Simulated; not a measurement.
# Run report: Cr₂GeC, single-point calculation (part 1 of 2)

Cr₂GeC (P6₃/mmc, 8 atoms in the cell), computed with DFT r2SCAN, scalar-relativistic, plane waves, PAW, spin-polarised.

The structure derives from a Materials Project entry. Figures and captions count atoms from 1; the log counts them from 0 in places.

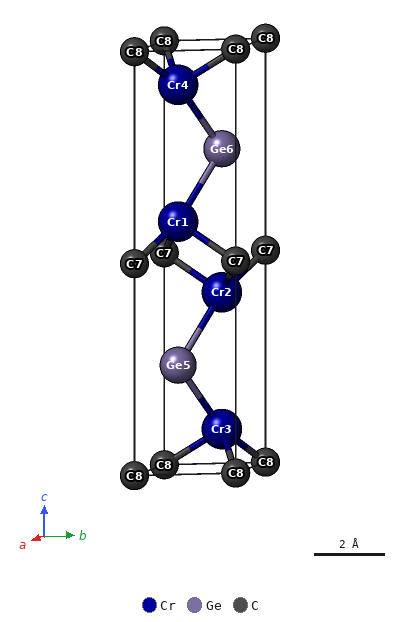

Fig. 1: The structure (ball-and-stick view of the cell of the calculation, seen slightly off an axis; atoms are numbered from 1 in the order of the input).

## Input file
```yaml
crystal:
  lattice:
    - [2.9799849639, 0.0, 0.0]
    - [-1.489992482, 2.5807426817, 0.0]
    - [0.0, 0.0, 12.2188377069]
  atoms:
    - { symbol: Cr, position: [0.6666666667, 0.3333333333, 0.5886556465], spin: 2.0 }
    - { symbol: Cr, position: [0.3333333333, 0.6666666667, 0.4113443535], spin: -2.0 }
    - { symbol: Cr, position: [0.3333333333, 0.6666666667, 0.0886556465], spin: -2.0 }
    - { symbol: Cr, position: [0.6666666667, 0.3333333333, 0.9113443535], spin: 2.0 }
    - { symbol: Ge, position: [0.6666666667, 0.3333333333, 0.25] }
    - { symbol: Ge, position: [0.3333333333, 0.6666666667, 0.75] }
    - { symbol: C, position: [0.0, 0.0, 0.5] }
    - { symbol: C, position: [0.0, 0.0, 0.0] }
basis:
  ecutwfc: 500
  ecutrho_ratio: 4
kpoints:
  mp_grid: { grid: [14, 14, 4] }
hamiltonian:
  xc: r2scan
scf:
  occupations: { method: gaussian, width: 0.05 }
  lower_state_search: "off"
output:
  forces: true
  stress: true
  eigenvalues: true
  populations: true
magnetization:
  spin_polarized: true
```

Hardware: 4 threads of Intel Xeon (Sapphire Rapids), 64 GiB of memory available, shared host.

Command:
```bash
dft run input.yaml --threads 4 --pin off --max-ram 10240MiB --backend cpu --events-out ev --progress --plain --runs-dir out
```

## Output
```
Engine: dft, x86_64-unknown-linux-gnu
Pseudopotentials: kind: paw
Pseudopotential: Cr, paw, valence charge 14, recommended cutoff 500 eV (meta_gga), Cr.paw
Pseudopotential: Ge, paw, valence charge 14, recommended cutoff 500 eV (meta_gga), Ge.paw
Pseudopotential: C, paw, valence charge 4, recommended cutoff 500 eV (meta_gga), C.paw
Functional definition: r2SCAN
  parameter k0 = 0.174
  parameter k1 = 0.065
  parameter a1 = 4.9479
  exchange = r2scan_x(k0 = k0, k1 = k1, a1 = a1)
  correlation = r2scan_c
Crystal: 8 atoms, lattice volume = 93.970 Å³
Basis set: ecut = 500 eV, 2457 PW (Γ), exchange–correlation on 96×96×360 points (64 copies of the dense FFT grid, shifted against one another)
Bands: 60, of which v1, the nominal top of the filled ones, is band 46 counted from 1 (45 counted from 0)
Symmetry: 12 space group operations
Space group: P-6m2 (ITA 187), of the structure as read, at distance tolerance 4.5e-5 Å
Magnetic group: BNS 194.267 (UNI 1497), of the structure as read, at distance tolerance 4.5e-5 Å
k-points: 72 of 784 (time reversal used)
Non-local potential: Cr, projectors of the file, l = 0: 3, l = 1: 2, l = 2: 3, l = 3: 1
Non-local potential: Ge, projectors of the file, l = 0: 2, l = 1: 2, l = 2: 3, l = 3: 1
Non-local potential: C, projectors of the file, l = 0: 2, l = 1: 2, l = 2: 1
PAW form: soft (Blöchl's): semilocal exchange-correlation on the pseudo side does not see the compensation charge
PAW frozen core: Cr, regenerated for the run's functional (the file was generated under x = pbe(κ = 0.804, μ = 0.2195149727645171), c = pbe(β = 0.06672455060314922))
PAW frozen core: Ge, regenerated for the run's functional (the file was generated under x = pbe(κ = 0.804, μ = 0.2195149727645171), c = pbe(β = 0.06672455060314922))
PAW frozen core: C, regenerated for the run's functional (the file was generated under x = pbe(κ = 0.804, μ = 0.2195149727645171), c = pbe(β = 0.06672455060314922))
PAW one-centre angular grid: Cr, 590 points (default); XC on 160 Gauss nodes
PAW one-centre angular grid: Ge, 590 points (default); XC on 160 Gauss nodes
PAW one-centre angular grid: C, 302 points (default); XC on 239 of its mesh's 2573 points in the sphere
Initial density: superposition of atomic densities (chi_scale 0.1, normalization cell, long waves kept (reshape's long-wave potential 0.21 eV rms))
Starting moments: Σ|m| = 8 μB on 4 of 8 sites
Starting magnetic order: antiferromagnet; an inversion exchanges its spin sublattices: spin-degenerate at every k-point
Initial wavefunctions: pseudopotential atomic-orbital guess
Functional: x = r2scan, c = r2scan; τ floored in thin density (d = 2e-4 eV/Å³)
SCF iter   1: F=-22597.278190 eV  HF=-22648.828836 eV  |F-HF|=5.16e1  |Δ(HF+E_count)|=         —  Δρ=1.29e-1 (↑1.29e-1 ↓1.29e-1)  dr2=5.96e1  dr2_τ=6.60e-1  dr2_m=2.70e0  M=0.000 μB ∫|m|=5.690 μB  β_m=0.30  ethr=3.10e-3  ⟨swp⟩=5.7  Hψ=28144  notcnv=0  defer=46
preconditioner: auto → Kerker (q_TF=auto, 2.719 Å⁻¹)  [metal: Δε(μ)=0.021 eV  Ē_g=15.559 eV  σ=0.050 eV  W_gap=0.23  n_scr=40 (ndim 8)  ℏωp=29.7 eV  f_vac=0.000  D(μ)=5.02/eV (n_scr^D=54)]
spin=Collinear: Kerker preconditioning applied to the charge; magnetization (m = ρ↑ − ρ↓) channel mixes plain (no charge-response kernel on spin).
SCF iter   2: F=-22636.885086 eV  HF=-22640.114406 eV  |F-HF|=3.23e0  |Δ(HF+E_count)|=    8.71e0  Δρ=3.63e-2 (↑3.63e-2 ↓3.63e-2)  dr2=5.23e0  dr2_τ=1.05e-1  dr2_m=1.79e-1  M=0.000 μB ∫|m|=7.097 μB  β_m=0.30  ethr=3.10e-3  ⟨swp⟩=3.1  Hψ=19008  notcnv=0  defer=938  κ⁻¹=1.0e0(r=1)
SCF iter   3: F=-22639.761916 eV  HF=-22639.703227 eV  |F-HF|=5.87e-2  |Δ(HF+E_count)|=   4.11e-1  Δρ=1.88e-2 (↑1.88e-2 ↓1.88e-2)  dr2=5.96e-1  dr2_τ=3.20e-2  dr2_m=7.20e-2  M=-0.000 μB ∫|m|=7.581 μB  β_m=1.00  ethr=3.10e-3  ⟨swp⟩=2.1  Hψ=12878  notcnv=0  defer=948  κ⁻¹=6.6e-3(r=2)
SCF iter   4: F=-22640.080347 eV  HF=-22639.898981 eV  |F-HF|=1.81e-1  |Δ(HF+E_count)|=   1.96e-1  Δρ=9.23e-3 (↑9.23e-3 ↓9.22e-3)  dr2=1.21e-1  dr2_τ=3.97e-3  dr2_m=2.78e-2  M=0.000 μB ∫|m|=8.038 μB  β_m=1.00  ethr=6.48e-4  ⟨swp⟩=3.1  Hψ=16260  notcnv=0  defer=948  κ⁻¹=5.8e-4(r=3)
SCF iter   5: F=-22640.153323 eV  HF=-22640.031523 eV  |F-HF|=1.22e-1  |Δ(HF+E_count)|=   1.33e-1  Δρ=6.19e-3 (↑6.15e-3 ↓6.19e-3)  dr2=4.53e-2  dr2_τ=1.66e-3  dr2_m=2.15e-2  M=-0.000 μB ∫|m|=8.381 μB  β_m=1.00  ethr=1.31e-4  ⟨swp⟩=2.9  Hψ=16535  notcnv=0  defer=922  κ⁻¹=8.3e-5(r=4)
SCF iter   6: F=-22640.197703 eV  HF=-22640.077502 eV  |F-HF|=1.20e-1  |Δ(HF+E_count)|=   4.60e-2  Δρ=3.62e-3 (↑3.62e-3 ↓3.52e-3)  dr2=8.68e-3  dr2_τ=6.56e-4  dr2_m=9.24e-3  M=0.000 μB ∫|m|=8.592 μB  β_m=1.00  ethr=4.92e-5  ⟨swp⟩=2.1  Hψ=14235  notcnv=0  defer=940  κ⁻¹=6.0e-6(r=5)
SCF iter   7: F=-22640.216799 eV  HF=-22640.128272 eV  |F-HF|=8.85e-2  |Δ(HF+E_count)|=   5.08e-2  Δρ=2.77e-3 (↑2.72e-3 ↓2.77e-3)  dr2=7.43e-3  dr2_τ=2.16e-4  dr2_m=4.83e-3  M=-0.000 μB ∫|m|=8.742 μB  β_m=0.30  ethr=9.44e-6  ⟨swp⟩=2.3  Hψ=11751  notcnv=0  defer=940
Mixer restart at iter 7: flushing history
spin-set hold released at iteration 7 (site moments contracting): the magnetisation degrees of freedom join the quasi-Newton model from the next iteration; the mixer history was flushed
SCF iter   8: F=-22640.227200 eV  HF=-22640.177096 eV  |F-HF|=5.01e-2  |Δ(HF+E_count)|=   4.88e-2  Δρ=3.41e-3 (↑3.41e-3 ↓3.37e-3)  dr2=6.14e-3  dr2_τ=2.47e-4  dr2_m=8.52e-3  M=0.000 μB ∫|m|=8.827 μB  β_m=0.30  ethr=8.07e-6  ⟨swp⟩=2.1  Hψ=15585  notcnv=0  defer=940  κ⁻¹=1.0e0(r=1)
SCF iter   9: F=-22640.224263 eV  HF=-22640.165615 eV  |F-HF|=5.86e-2  |Δ(HF+E_count)|=   1.15e-2  Δρ=3.33e-3 (↑3.33e-3 ↓3.27e-3)  dr2=6.67e-3  dr2_τ=2.34e-4  dr2_m=7.96e-3  M=0.000 μB ∫|m|=8.801 μB  β_m=0.30  ethr=6.68e-6  ⟨swp⟩=1.0  Hψ=8276  notcnv=0  defer=940  κ⁻¹=1.2e-2(r=2)
SCF iter  10: F=-22640.234595 eV  HF=-22640.198743 eV  |F-HF|=3.59e-2  |Δ(HF+E_count)|=   3.31e-2  Δρ=3.38e-3 (↑3.38e-3 ↓3.22e-3)  dr2=4.71e-3  dr2_τ=2.30e-4  dr2_m=8.24e-3  M=0.001 μB ∫|m|=8.902 μB  β_m=0.30  ethr=6.68e-6  ⟨swp⟩=2.0  Hψ=10229  notcnv=0  defer=940  κ⁻¹=5.6e-3(r=3)
SCF iter  11: F=-22640.249945 eV  HF=-22640.235750 eV  |F-HF|=1.42e-2  |Δ(HF+E_count)|=   3.70e-2  Δρ=2.80e-3 (↑2.19e-3 ↓2.80e-3)  dr2=2.70e-3  dr2_τ=1.34e-4  dr2_m=4.83e-3  M=-0.003 μB ∫|m|=9.127 μB  β_m=0.30  ethr=5.12e-6  ⟨swp⟩=2.4  Hψ=16078  notcnv=0  defer=940  κ⁻¹=2.2e-3(r=4)
SCF iter  12: F=-22640.261879 eV  HF=-22640.257887 eV  |F-HF|=3.99e-3  |Δ(HF+E_count)|=   2.21e-2  Δρ=7.19e-4 (↑7.19e-4 ↓7.00e-4)  dr2=3.83e-4  dr2_τ=1.95e-5  dr2_m=2.50e-4  M=0.001 μB ∫|m|=9.453 μB  β_m=0.30  ethr=2.93e-6  ⟨swp⟩=2.8  Hψ=17149  notcnv=0  defer=940  κ⁻¹=4.6e-5(r=5)
SCF iter  13: F=-22640.261369 eV  HF=-22640.256963 eV  |F-HF|=4.41e-3  |Δ(HF+E_count)|=   9.24e-4  Δρ=6.96e-4 (↑6.92e-4 ↓6.96e-4)  dr2=2.18e-4  dr2_τ=1.17e-5  dr2_m=3.06e-4  M=0.000 μB ∫|m|=9.414 μB  β_m=0.47  ethr=4.16e-7  ⟨swp⟩=2.2  Hψ=16544  notcnv=0  defer=918  κ⁻¹=4.2e-5(r=6)
SCF iter  14: F=-22640.263070 eV  HF=-22640.262606 eV  |F-HF|=4.64e-4  |Δ(HF+E_count)|=   5.64e-3  Δρ=3.28e-4 (↑3.28e-4 ↓3.21e-4)  dr2=5.25e-5  dr2_τ=3.34e-6  dr2_m=7.08e-5  M=0.001 μB ∫|m|=9.571 μB  β_m=0.74  ethr=2.37e-7  ⟨swp⟩=3.0  Hψ=17802  notcnv=0  defer=918  κ⁻¹=3.4e-5(r=7)
SCF iter  15: F=-22640.263013 eV  HF=-22640.262725 eV  |F-HF|=2.88e-4  |Δ(HF+E_count)|=   1.19e-4  Δρ=2.17e-4 (↑2.17e-4 ↓2.17e-4)  dr2=2.95e-5  dr2_τ=1.35e-6  dr2_m=2.79e-5  M=0.001 μB ∫|m|=9.544 μB  β_m=1.20  ethr=5.70e-8  ⟨swp⟩=2.2  Hψ=14923  notcnv=0  defer=918  κ⁻¹=3.2e-5(r=8)
SCF iter  16: F=-22640.263159 eV  HF=-22640.263128 eV  |F-HF|=3.13e-5  |Δ(HF+E_count)|=   4.03e-4  Δρ=5.88e-5 (↑5.87e-5 ↓5.88e-5)  dr2=7.30e-6  dr2_τ=1.06e-7  dr2_m=7.89e-7  M=0.001 μB ∫|m|=9.589 μB  β_m=1.20  ethr=3.21e-8  ⟨swp⟩=2.9  Hψ=15690  notcnv=0  defer=920  κ⁻¹=1.2e-4(r=8)
SCF iter  17: F=-22640.263155 eV  HF=-22640.263106 eV  |F-HF|=4.87e-5  |Δ(HF+E_count)|=   2.16e-5  Δρ=2.94e-5 (↑2.93e-5 ↓2.94e-5)  dr2=1.93e-6  dr2_τ=3.36e-8  dr2_m=1.30e-7  M=0.001 μB ∫|m|=9.585 μB  β_m=1.20  ethr=7.93e-9  ⟨swp⟩=2.0  Hψ=14247  notcnv=0  defer=922  κ⁻¹=1.1e-4(r=8)
SCF iter  18: F=-22640.263159 eV  HF=-22640.263134 eV  |F-HF|=2.53e-5  |Δ(HF+E_count)|=   2.75e-5  Δρ=3.07e-5 (↑3.07e-5 ↓3.05e-5)  dr2=7.62e-7  dr2_τ=3.01e-8  dr2_m=4.64e-7  M=0.001 μB ∫|m|=9.586 μB  β_m=1.20  ethr=2.09e-9  ⟨swp⟩=2.0  Hψ=14357  notcnv=0  defer=922  κ⁻¹=2.5e-5(r=8)
SCF iter  19: F=-22640.263166 eV  HF=-22640.263162 eV  |F-HF|=3.41e-6  |Δ(HF+E_count)|=   2.89e-5  Δρ=1.29e-5 (↑1.29e-5 ↓1.27e-5)  dr2=2.83e-7  dr2_τ=5.11e-9  dr2_m=2.17e-8  M=0.001 μB ∫|m|=9.595 μB  β_m=1.20  ethr=8.28e-10  ⟨swp⟩=3.0  Hψ=16068  notcnv=0  defer=922  κ⁻¹=3.1e-6(r=8)
SCF iter  20: F=-22640.263167 eV  HF=-22640.263166 eV  |F-HF|=4.99e-7  |Δ(HF+E_count)|=   3.71e-6  Δρ=7.37e-6 (↑7.20e-6 ↓7.37e-6)  dr2=9.71e-8  dr2_τ=1.33e-9  dr2_m=8.69e-9  M=0.002 μB ∫|m|=9.598 μB  β_m=1.20  ethr=1.09e-10  ⟨swp⟩=8.7  Hψ=42861  notcnv=0  κ⁻¹=1.2e-5(r=8)
SCF iter  21: F=-22640.263167 eV  HF=-22640.263166 eV  |F-HF|=9.12e-7  |Δ(HF+E_count)|=   4.71e-7  Δρ=4.93e-6 (↑4.10e-6 ↓4.93e-6)  dr2=2.05e-8  dr2_τ=6.47e-10  dr2_m=1.18e-8  M=0.002 μB ∫|m|=9.598 μB  β_m=1.20  ethr=1.06e-10  ⟨swp⟩=4.9  Hψ=29166  notcnv=0  κ⁻¹=6.9e-6(r=8)
SCF iter  22: F=-22640.263167 eV  HF=-22640.263166 eV  |F-HF|=3.80e-7  |Δ(HF+E_count)|=   6.83e-7  Δρ=3.68e-6 (↑3.15e-6 ↓3.68e-6)  dr2=1.09e-8  dr2_τ=4.18e-10  dr2_m=6.91e-9  M=0.002 μB ∫|m|=9.598 μB  β_m=1.20  ethr=2.23e-11  ⟨swp⟩=3.4  Hψ=23221  notcnv=0  κ⁻¹=9.9e-6(r=8)
SCF iter  23: F=-22640.263167 eV  HF=-22640.263167 eV  |F-HF|=1.02e-7  |Δ(HF+E_count)|=   3.63e-7  Δρ=3.06e-6 (↑2.79e-6 ↓3.06e-6)  dr2=6.76e-9  dr2_τ=2.85e-10  dr2_m=5.66e-9  M=0.003 μB ∫|m|=9.597 μB  ethr=1.19e-11  ⟨swp⟩=3.7  Hψ=24835  notcnv=0
SCF 1 converged in 23 iterations: F = -22640.263167 eV  dr2 = 6.76e-9
  greatest PAW one-centre occupation: 1.000 electrons in one spin orbital (limit 2), on the Cr atom at site 2 (counted from 0), in its partial waves of l = 0
```

Run time: the r2SCAN single point behind this (8 atoms in its input) took 61 s of wall time on 4 threads of Intel Xeon Platinum 8488C (Sapphire Rapids). The machine was shared with other jobs. The program was a development build.
